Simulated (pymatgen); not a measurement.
# X-ray powder lines of Ba₂SiO₄

Ba₂SiO₄ in the orthorhombic space group Pnma, a = 7.513 Å, b = 5.772 Å and c = 10.225 Å. This is a computed pattern, not a measured one: kinematic X-ray intensities for Cu Kα radiation (1.5418 Å) from 5° to 45°, with B factors of 0.3 to 0.7 Å² and neutral spherical atoms. Lines under 2 % of the strongest are left out.

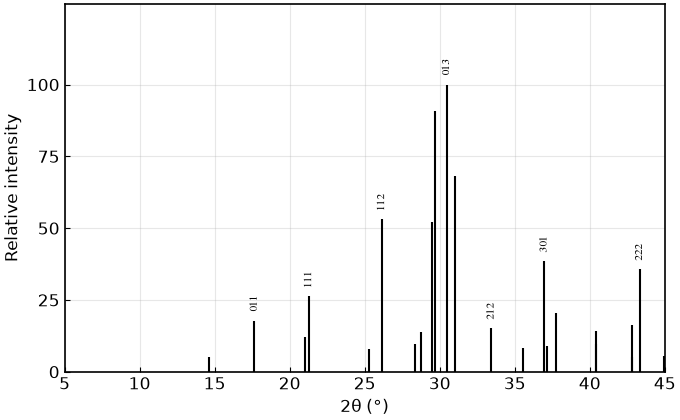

The strongest line is (013) at 2θ = 30.46°, which by Bragg's law belongs to a spacing of 2.935 Å. The next strongest, (211) at 29.69°, reaches 91 % of it. Towards low angles the pattern ends with (101) at 14.63°, from planes 6.054 Å apart.

The nine strongest lines:

| 2θ (°) | d (Å) | hkl | planes | relative intensity |
| --- | --- | --- | --- | --- |
| 21.27 | 4.178 | 111 | 8 | 26 |
| 26.13 | 3.410 | 112 | 8 | 53 |
| 29.51 | 3.027 | 202 | 4 | 52 |
| 29.69 | 3.009 | 211 | 8 | 91 |
| 30.46 | 2.935 | 013 | 4 | 100 |
| 30.99 | 2.886 | 020 | 2 | 68 |
| 36.95 | 2.432 | 301 | 4 | 38 |
| 37.74 | 2.383 | 122 | 8 | 21 |
| 43.32 | 2.089 | 222 | 8 | 36 |

Measured cost: 1.5 s on 1 thread of Arm Neoverse V1, shared host (pymatgen, X-ray powder pattern, Ba2SiO4).
